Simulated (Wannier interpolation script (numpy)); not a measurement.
# ZnPt: spin Hall effect against filling

ZnPt, tetragonal, space group P4/mmm (No. 123); a = 2.864 Å and c = 3.510 Å. Bands with spin–orbit coupling from PBE in Quantum ESPRESSO were turned into Wannier functions on 5 × 5 × 4 k-points and interpolated to 75 × 75 × 60 for the sum, with Fermi occupations at 100 K. In σ^z_xy the upper letter is the direction of the spin, the lower ones those of current and field. The unit, (ħ/e) S/cm, gives half the numbers of ħ/2e. Here x lies along a and z along c.

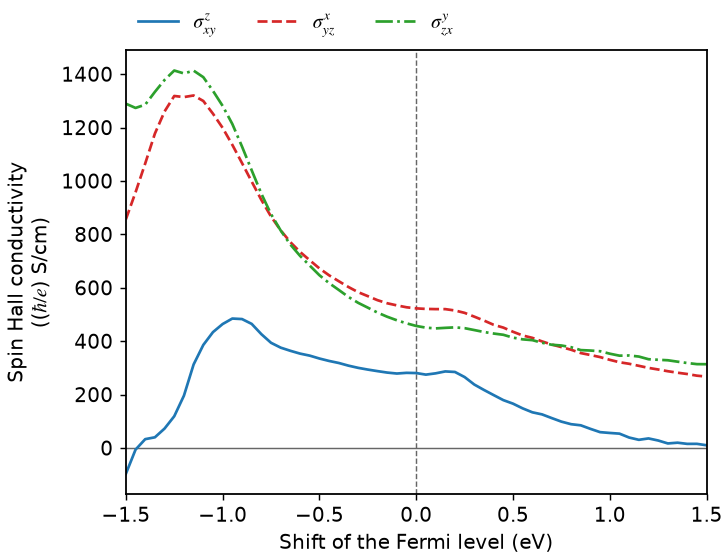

At the Fermi level the component σ^z_xy is 281 (ħ/e) S/cm. Within 0.1 eV to either side it stays between 275 and 281 (ħ/e) S/cm. σ^z_xy changes sign at about −1.45 eV. σ^z_xy lies farthest from zero at −0.95 eV, with 485 (ħ/e) S/cm. The unnamed code, with its own potentials, gives 291 (ħ/e) S/cm for the same cell (σ^z_xy). Small kinks in the curve can come from the finite mesh. The other components shown are σ^x_yz = 523 and σ^y_zx = 457 (ħ/e) S/cm at the Fermi level, so the response depends on how spin and current lie to the crystal axes. Moving along the axis means filling or emptying the same bands, so it only hints at what an alloy would do. Only the intrinsic part is computed, which comes from the bands of the perfect crystal; scattering at impurities adds to it in experiment.

Measured cost of this study's runs, whether or not they are used above (PBE, spin-orbit, ZnPt, 2 atoms, cutoff 966 eV), on shared hosts:

| program | run | k-mesh | hardware | wall time |
| --- | --- | --- | --- | --- |
| Quantum ESPRESSO's pw.x | SCF | 7×7×6 | 4 MPI ranks of Intel Xeon Platinum 8488C (Sapphire Rapids) | 28 s |
| Quantum ESPRESSO's pw.x | states at fixed density | 5×5×4 | 4 MPI ranks of Intel Xeon Platinum 8488C (Sapphire Rapids) | 86 s |
| Wannier interpolation script | sums over meshes up to 75×75×60 | 5×5×4 | 4 threads of Intel Xeon Platinum 8488C (Sapphire Rapids) | 56 s |

Each time is that of one step. Some steps read the files of earlier runs, which need not all be listed here.
